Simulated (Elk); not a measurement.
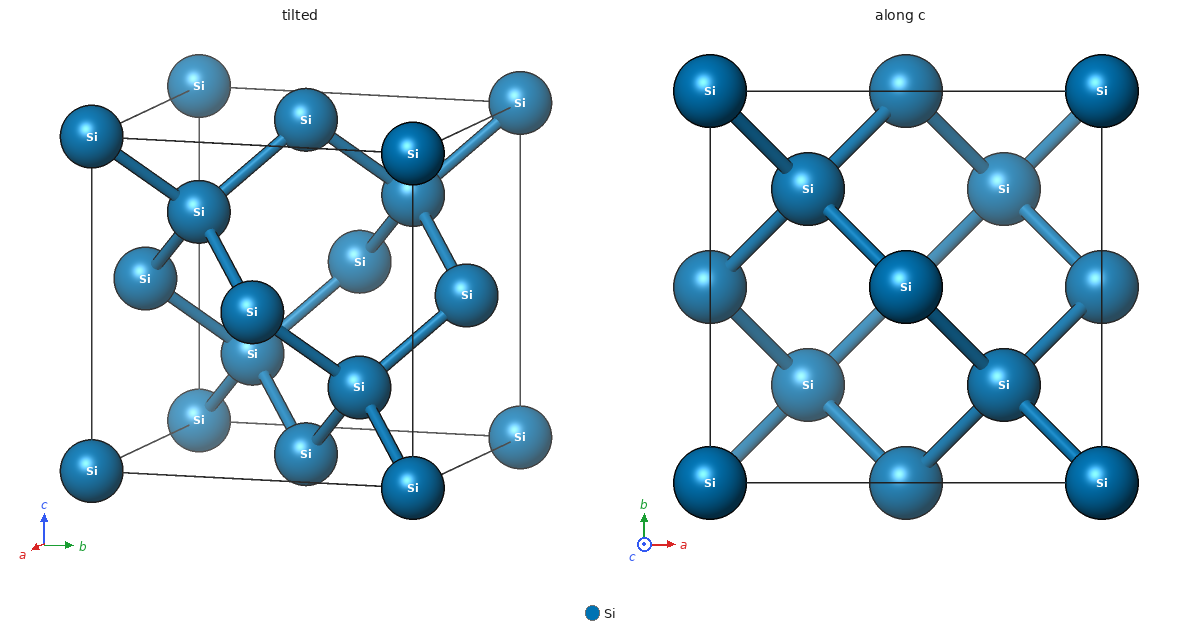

Drawn in the ball-and-stick manner and seen slightly off an axis and along the c axis. One conventional unit cell is framed, with atoms on its boundary repeated.

Explain the picture.

The element is silicon. The space group is Fd-3m (No. 227); the lattice is face-centred cubic. Among the common structure types it is diamond. The cell holds eight atoms. The neighbours of Si are four Si in a tetrahedral arrangement. The bonds build a three-dimensional framework.

The structure was taken from a measured structure from the Crystallography Open Database. The cell was then strained or its atoms displaced on purpose. It was run through Elk as a DFT input.

Timing: the Elk run behind this (2 atoms in its input) needed 26 s on one thread of Intel Xeon Platinum 8488C (Sapphire Rapids). Command: `OMP_NUM_THREADS=1 elk`. The host was shared with other jobs.
